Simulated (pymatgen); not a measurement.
# X-ray and neutron powder patterns of Cr₂O₃

Cr₂O₃ (space group R3̄, No. 148); a = 5.057 Å and c = 14.080 Å (computed by DFT). The two patterns below are simulations from the same structure, for Cu Kα₁ radiation (1.5406 Å) and neutrons of 1.5402 Å (without magnetic scattering). The axis d doesn’t depend on the wavelength, so lines of the same planes stand at the same place.

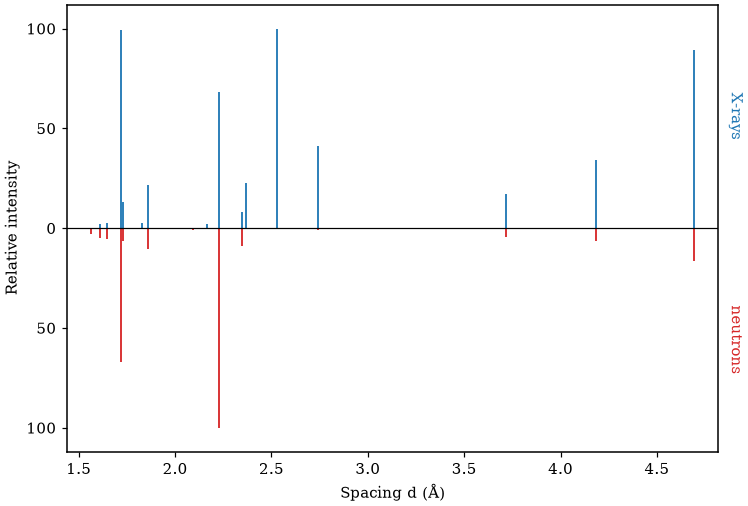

In the range that both cover, (110) (d = 2.529 Å) is the strongest line with X-rays and (21̄3) (d = 2.226 Å) with neutrons. (21̄3) goes from 68 % with X-rays to 100 % with neutrons. (003) goes from 89 % with X-rays to 17 % with neutrons. X-rays scatter from electrons, so Cr with 24 of them outweighs O with 8, and the atoms' scattering falls off towards small d. Neutrons scatter from nuclei, without such a fall-off, and with scattering lengths that have nothing to do with the number of electrons: 3.6 fm for Cr and 5.8 fm for O. The X-ray pattern was computed with the atoms at rest, the neutron pattern with B factors of 0.4 to 0.6 Å². Both patterns are scaled to their strongest line in the range shown; lines under about 0.5 % are missing. This is not the usual form of Cr₂O₃, which has the space group R3̄c.

Run times and hardware (pymatgen, Cr2O3), all on 1 thread of Arm Neoverse V2, shared host:

| run | wall time |
| --- | --- |
| X-ray powder pattern | 1.2 s |
| neutron powder pattern | 1.4 s |
